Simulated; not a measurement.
# How fast a defect catches a hole: V_O(2) in TiAl₂O₅

An O vacancy (V_O(2)) in TiAl₂O₅ (Cmcm), in a supercell of 96 atoms. It takes up a hole and goes from charge 0 to +1, without light: the energy goes into the lattice (PBEsol curves).

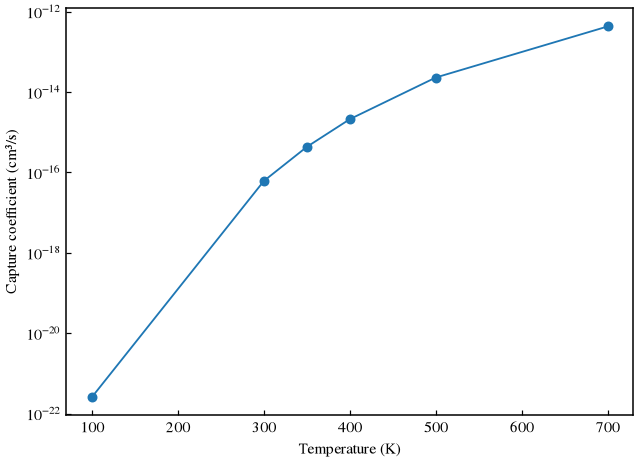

At 300 K the coefficient is 6.1 × 10⁻¹⁷ cm³/s. With 1 × 10¹⁵ such defects per cm³ a free hole would last about 16 s if nothing else caught it; capture with light isn't counted. From 100 to 700 K it changes by a factor of 1.6 × 10⁹, upwards, as is usual for capture by vibrations. Only one effective coordinate of the defect is counted, no long-range polar vibration of the host. In PBEsol each capture sets 2.74 eV free, which goes into vibrations; as the gap is too small there, the true figure may well be larger. Such rates depend exponentially on the curves, so errors of a power of ten or more are common, and a semilocal functional misplaces the level.

Values given without a source come from calculations.

Measured cost of this study's runs, whether or not they are used above, all on 4 threads of Intel Xeon Platinum 8488C (Sapphire Rapids), shared host:

| run | level | formula | atoms | charge | k-mesh | cutoff | runs | wall time |
| --- | --- | --- | --- | --- | --- | --- | --- | --- |
| SCF | PBEsol | TiAl2O5 | 16 | 0 | 8×8×3 | 420 eV | 1 | 5.4 s |
| SCF | PBEsol | TiAl2O5 | 96 | 0 | 1×1×1 | 420 eV | 1 | 7.1 s |
| relaxation of atoms | PBEsol | TiAl2O5 | 96 | 0 | 1×1×1 | 420 eV | 2 | 21 to 38 s each |
| relaxation of atoms | PBEsol, spin-polarised | Ti12Al24O59 | 95 | 0 to +1 | 1×1×1 | 420 eV | 2 | 1.8 to 2.4 min each |
| relaxation of atoms | PBEsol | Ti12Al24O59 | 95 | 0 | 1×1×1 | 420 eV | 1 | 64 s |
| relaxation of atoms | PBEsol | TiAl2O5 | 16 | 0 | 3×2×1 | 420 eV | 1 | 3.5 s |
| SCF and fields at the nuclei, from a saved state | PBEsol, spin-polarised | Ti12Al24O59 | 95 | 0 to +1 | 1×1×1 | 420 eV | 2 | 25 to 27 s each |
| SCF, from a saved state | PBEsol | Ti12Al24O59 | 95 | 0 | 1×1×1 | 420 eV to 820 eV | 15 | 5.8 to 35 s each |
| SCF and bands | PBEsol | TiAl2O5 | 16 | 0 | 3×2×1 to 8×8×3 | 420 eV | 2 | 15 to 21 s each |
| SCF, from a saved state | PBEsol, spin-polarised | Ti12Al24O59 | 95 | +1 | 1×1×1 | 420 eV | 9 | 13 to 40 s each |
| SCF | PBEsol | Ti12Al24O59 | 95 | 0 | 1×1×1 | 820 eV | 1 | 42 s |
| SCF and states at listed k-points, from a saved state | PBEsol | TiAl2O5 | 16 | 0 | 8×8×3 | 420 eV | 1 | 3.8 s |
| capture-carriers (post-processing) | PBEsol | Ti12Al24O59 | 95 | +1 | – | – | 1 | 0.42 s |

Each time is that of one step. Some steps read the files of earlier runs, which need not all be listed here.
